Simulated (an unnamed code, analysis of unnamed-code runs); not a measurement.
# The vacancy V_F (F centre) in LiF (Fm-3m) at charge 0, part 2 of 2

One charge state (0) of a vacancy in LiF (Fm-3m), run in a cell of 64 host atoms with 1 F taken out.

unnamed code; plane-wave PAW DFT, PBE; relaxation and single points of a defect supercell.

So far: The starting structure; Geometry, PBE.

**3. Single point**

Level of this step: plane-wave PAW DFT, PBE; single point of a neutral defect supercell on the structure relaxed with PBE (unnamed code).

This run also reports how far each state near the gap is spread, and the spin density at the nuclei.

File q0_M1.point/input.yaml:

```yaml
crystal:
  checkpoint: "../q0_M1.relax_smeared.run"
  host: checkpoint
basis:
  ecutwfc: 420
  xc_grid: 2
hamiltonian:
  xc: pbe
kpoints:
  mp_grid: { grid: [1, 1, 1] }
magnetization:
  spin_polarized: true
  initial_magnetization: 1
  spin_locking: { lock_magnetization: hard }
scf:
  occupations: { method: fermi_dirac, width: 0.01 }
  max_iter: 80
output:
  forces: true
  eigenvalues: true
  charged_corrections:
    epsilon: 2.05
    static_epsilon: 11.08
    defect_position: [0.25, 0.5, 0.5]
  eigenstates: { localisation: true }
  populations: true
  efg: {}
  band_densities: [{ bands: [v1, v1] }, { bands: [c1, c1] }]
  write_density: true
  write_potential: true
  volumetric_format: npy
checkpoint:
  read: "../q0_M1.relax_smeared.run"
  write: "../q0_M1.point.run"
  compress: false
  write_wavefunctions: false
  write_every: 100000
```

On the command line:

```sh
$ dft run input.yaml --threads 4 --pin off --max-ram 7536MiB --backend cpu --events-out ev --progress --plain --runs-dir out
```

Numbers of over 12 decimals in the logs are rounded to 6 here.

Log:

```text
[...]
Warning: at least one further symmetry operation maps every atom of the structure, as the run holds it, onto an atom to within 2.04e-5 (fractional), and is not used: no operation is sought that the atoms, as the run holds them, miss by more than 2.00e-5, [...]
crystal.checkpoint: the structure is that of <dir>, a `relax` run, at its step 4: its result, under pbe at a charge of 0 e; 63 atoms read, 0 with a starting moment; crystal.structure_sha256 for this input is
[...]
Crystal: 63 atoms, lattice volume = 538.353 Å³
Basis set: ecut = 420 eV, 10443 PW (Γ), exchange–correlation on 120×120×120 points (8 copies of the dense FFT grid, shifted against one another)
Bands: 220, of which v1, the nominal top of the filled ones, is band 157 counted from 1 (156 counted from 0)
Symmetry: 1 space group operations
[...]
k-points: 1
[...]
Starting moments: Σ|m| = 1 μB on 63 of 63 sites; this step starts from the density that it was given
[...]
SCF iter   1: F=—  HF=-31704.773992 eV  |F-HF|=—  |Δ(HF+E_count)|=         —  Δρ=1.34e-6 (↑1.28e-6 ↓1.34e-6)  dr2=2.47e-8  dr2_m=4.03e-11  M=1.000 μB ∫|m|=1.013 μB  β_m=0.30  ethr=2.50e-11  ⟨swp⟩=4.0  Hψ=1048  notcnv=0
[...]
SCF iter   2: F=-31704.773992 eV  HF=-31704.773992 eV  |F-HF|=1.13e-8  |Δ(HF+E_count)|=   9.42e-9  Δρ=1.01e-6 (↑9.66e-7 ↓1.01e-6)  dr2=1.55e-8  dr2_m=2.28e-11  M=1.000 μB ∫|m|=1.013 μB  ethr=7.90e-12  ⟨swp⟩=5.5  Hψ=1507  notcnv=0
SCF 1 converged in 2 iterations: F = -31704.773992 eV  dr2 = 1.55e-8
[...]
SCF converged after 2 iterations
Magnetization: 1.0000 μB (157.0000 up, 156.0000 down)
Absolute magnetization: 1.0139 μB (∫|ρ↑−ρ↓|, with the PAW one-centre terms)
[...]
Per-site moments (μB) at R_I (Å): [(9.669073433869201e-5, 0.837626), (0.00019931, 0.837514), (0.000397959, 0.834385), [... 60 left out ...]
Free energy (F): -31704.773992 eV
[...]
Internal energy: -31704.773992 eV  (E = F + TS)
E sigma→0 (E₀):  -31704.773992 eV
Fermi energy:    7.252339 (↑ 8.092930, ↓ 4.328001) eV
[...]
--- Forces (eV/Å), atoms counted from 1 ---
  atom   1  Li     0.00005343     0.00009889     0.00015144
  atom   2  Li     0.00039668     0.00052199     0.00068961
  [... 9 atoms left out ...]
  atom  12  Li     0.00006641     0.00123820     0.00025479
  [... 6 atoms left out ...]
  atom  19  Li    -0.00020744    -0.00003830     0.00128724
  [... 4 atoms left out ...]
  atom  24  F     -0.00013567     0.00097038    -0.00082776
  atom  25  Li     0.00100474     0.00023192     0.00006314
  [... 1 atom left out ...]
  atom  27  Li    -0.00000522     0.00015695    -0.00136543
  atom  28  Li    -0.00006990    -0.00091985     0.00000523
  atom  29  F     -0.00107278     0.00012022     0.00085405
  atom  30  F     -0.00102326     0.00090669    -0.00028142
  atom  31  F      0.00004839     0.00091230     0.00099963
  [... 24 atoms left out ...]
  atom  56  Li    -0.00104344     0.00010440     0.00019678
  [... 7 atoms left out ...]
  max |Σ_I F_I| component: 1.60e-3 eV/Å
--- PAW observables at the nuclei: V_zz in 10²¹ V/m², potentials from the cell's mean, atoms counted from 1 ---
  [... 22 lines on atoms farther from the defect left out ...]
  atom  12  Li V_zz =    -0.020064   η = 0.0021   by run symmetry: allowed
            electrostatic potential = -166.506715 V   contact ρ = 94.475046 e/Å³   contact ρ_s (e/Å³): all electrons +0.144279, valence +0.139114
  [... 12 lines on atoms farther from the defect left out ...]
  atom  19  Li V_zz =    -0.020097   η = 0.0006   by run symmetry: allowed
[...]
atom  24  F  V_zz =    +0.172246   η = 0.7149   by run symmetry: allowed
[...]
atom  25  Li V_zz =    -0.020077   η = 0.0016   by run symmetry: allowed
[...]
atom  27  Li V_zz =    -0.020052   η = 0.0014   by run symmetry: allowed
[...]
atom  28  Li V_zz =    -0.020042   η = 0.0035   by run symmetry: allowed
[...]
atom  29  F  V_zz =    +0.172387   η = 0.7153   by run symmetry: allowed
[...]
atom  30  F  V_zz =    +0.172388   η = 0.7128   by run symmetry: allowed
[...]
atom  31  F  V_zz =    +0.172317   η = 0.7164   by run symmetry: allowed
[...]
atom  56  Li V_zz =    -0.020021   η = 0.0034   by run symmetry: allowed
[...]
--- Band table (eV) ---
[...]
--- Löwdin populations: 63 sites ---
  site symbol       q [e]    m [muB]
     0     Li      2.2195     0.0014
     1     Li      2.2193     0.0016
  [... 9 atoms left out ...]
    11     Li      2.2907     0.0972
  [... 6 atoms left out ...]
    18     Li      2.2907     0.0972
  [... 4 atoms left out ...]
    23      F      7.7269     0.0092
    24     Li      2.2907     0.0973
  [... 1 atom left out ...]
    26     Li      2.2907     0.0972
    27     Li      2.2907     0.0973
    28      F      7.7269     0.0092
    29      F      7.7269     0.0092
    30      F      7.7269     0.0092
  [... 24 atoms left out ...]
    55     Li      2.2907     0.0972
  [... 7 atoms left out ...]
  spilling = 0.006507 (of n_electrons = 313.000000)
--- Band densities, each state counted as filled ---
  window                                       electrons  max residual (eV)  cut levels
  bands: [v1, v1]                    1.000000 + 1.000000             9.4e-5           0
  bands: [c1, c1]                    1.000000 + 1.000000             4.3e-5           0
```

Wall time 10 s (4 threads of Arm Neoverse V2, shared host); peak memory 0.88 GiB; 37 s of CPU time.

States next to the filling edge at the first k-point, on the run's own zero (eigenstates.tsv). The participation number counts the atoms that a state is spread over, of 63; bands count from 0.

```csv
spin,band,energy (eV),occupation,participation,largest share on,share
down,150,0.414,1.00,19.1,F6,0.06
down,151,0.414,1.00,19.1,F37,0.06
down,152,0.414,1.00,17.5,F44,0.06
down,153,0.593,1.00,32.7,F13,0.04
down,154,0.593,1.00,32.8,F47,0.04
down,155,0.593,1.00,32.7,F5,0.04
down,156,8.052,0.00,12.5,Li12,0.11
down,157,9.863,0.00,57.7,Li12,0.03
down,158,11.283,0.00,45.1,F37,0.03
down,159,11.283,0.00,48.1,F47,0.03
down,160,11.283,0.00,48.1,F13,0.03
up,151,0.409,1.00,17.4,F6,0.08
up,152,0.409,1.00,17.4,F47,0.07
up,153,0.588,1.00,32.6,F13,0.04
up,154,0.588,1.00,32.6,F47,0.04
up,155,0.588,1.00,32.6,F5,0.04
up,156,6.452,1.00,9.7,Li12,0.13
up,157,9.733,0.00,61.1,F38,0.02
up,158,10.934,0.00,17.7,Li19,0.14
up,159,10.934,0.00,18.5,Li12,0.12
up,160,10.934,0.00,18.5,Li25,0.12
up,161,11.264,0.00,51.2,F45,0.03
```

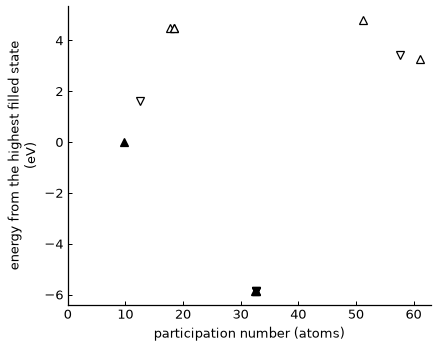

States next to the filling edge at the first k-point: energy against spread. Filled marks are occupied, open marks empty; triangles up and down are the spins.

Under PBE at the zone centre alone, the highest filled state is spin up, spread over 10 of 63 atoms, and the lowest empty one, 1.60 eV above it, is spin down, spread over 13 of 63 atoms.

Valence electrons by atom (Löwdin), nearest atoms first, with the excess over far atoms of the same element, which can also hold differences between inequivalent host sites (the log counts sites from 0):

```csv
atom,distance from the centre (Å),electrons,excess
Li28,2.08,2.291,0.071
Li25,2.08,2.291,0.071
Li27,2.08,2.291,0.071
Li19,2.09,2.291,0.071
Li56,2.09,2.291,0.071
Li12,2.09,2.291,0.071
F30,2.88,7.727,0.002
F31,2.88,7.727,0.002
```

The atoms' spheres hold 0.20 of the 1 μB, none over 0.02 μB.

Contact couplings A = (2/3) μ0 ge μB gN μN ρs / (2S h), for each element's most abundant magnetic isotope:

```csv
atom,isotope,distance from the centre (Å),contact spin density (e/Å³),A (MHz)
F21,19F,2.88,0.206,128.2
F30,19F,2.88,0.206,128.2
F24,19F,2.88,0.206,128.2
F45,19F,2.89,0.206,128.2
F8,19F,2.89,0.206,128.2
F16,19F,2.89,0.206,128.2
F61,19F,2.88,0.206,128.2
F60,19F,2.89,0.206,128.2
F14,19F,2.89,0.206,128.2
F52,19F,2.89,0.206,128.2
```

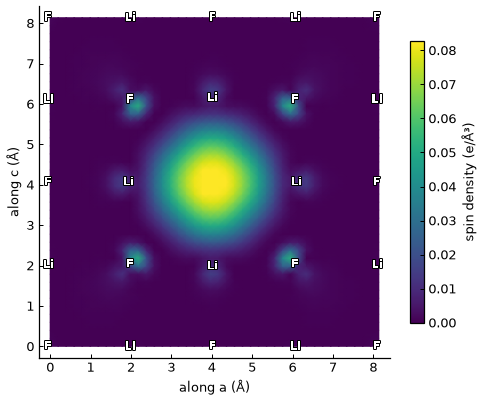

Spin density in the ac plane at fractional y = 0.500, through the centre, with atoms of Li and F within 0.45 Å of it.

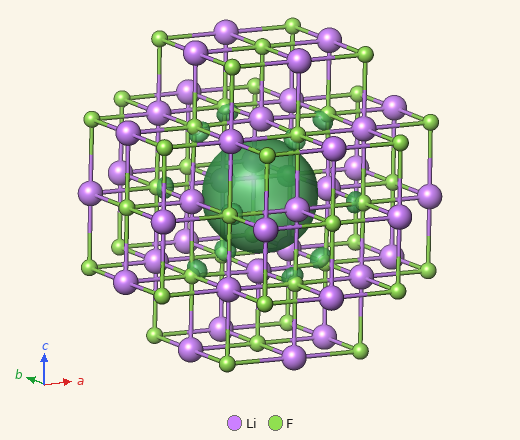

Surface of spin density = 0.019 e/Å³, which holds about 70 % of the integral of its size. Atoms within 5.5 Å of the centre are drawn.

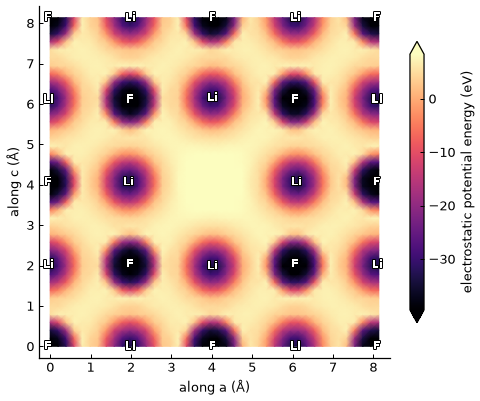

Electrostatic potential energy in the ac plane at fractional y = 0.500, through the centre, with atoms of Li and F within 0.45 Å of it. With pseudopotentials it is smooth inside the atoms' cores, unlike the true potential.

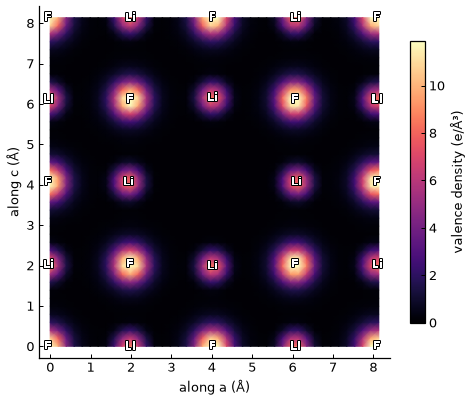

Valence density in the ac plane at fractional y = 0.500, through the centre, with atoms of Li and F within 0.45 Å of it. It is the smooth field of the valence electrons, not physical close to the nuclei.

From the caveats of place-levels on the PBE run of this state at the zone centre alone, each cut to its opening words:

- charge 0 (1 μB): its only k-point is the zone centre, where a defect's energies can be off by tenths of an eV or more
- charge 0 (1 μB): flagged: stability check not made

**4. What came out**

| Property | Result |
| --- | --- |
| charge | 0 |
| total moment | 1.00 μB, locked in the input |
| energy gained in the first finished relaxation of this state as set up | 0.32 eV, from the randomly displaced start |
| largest displacement from the ideal sites | 0.05 Å |
| atoms nearest to the centre | Li 2.08, Li 2.08, Li 2.08, Li 2.09, Li 2.09, Li 2.09 Å |
| highest filled state at the first k-point | spin up, spread over 10 of 63 atoms |
| lowest empty state at the first k-point | 1.60 eV above it, spin down, spread over 13 of 63 atoms |
| largest contact hyperfine coupling | 128 MHz (19F, F21) |

At charge 0 the cell relaxes by 0.32 eV from its start (a figure that depends in part on that start) in its first finished relaxation; after the last one (PBE) atoms stand up to 0.05 Å from the ideal sites; at the first k-point the highest filled state is spread over 10 of 63 atoms and the lowest empty one lies 1.60 eV above it. place-levels (PBE) holds charge 0 at 1 μB. The energy fell by 0.320 eV from the randomly displaced start; against the sites as typed, Li19 ends farthest off, by 0.05 Å, once the mean shift is taken out. Keep in mind: sampling at the zone centre alone can move energies of charged and open-shell states by tenths of an eV or more in cells of this size; the images are only 8.1 Å apart; PBE makes the gap too small and tends to spread out bound carriers.

[Logs are printed without paths, hosts, clocks, repeated set-up lines and the standing remarks that a program may print on its own settings, such as how far it seeks lower states.]

[Hosts, paths, dates, database ids (printed as entryN), source tags and the programs' standing remarks are cut or masked in the printed files.]

[A defect's name tells the site on which it was built; relaxed atoms can leave that site.]

[For some hosts the program warned that the k-mesh of the response run may be too coarse for force constants and the static dielectric constant; such warnings are not shown here.]
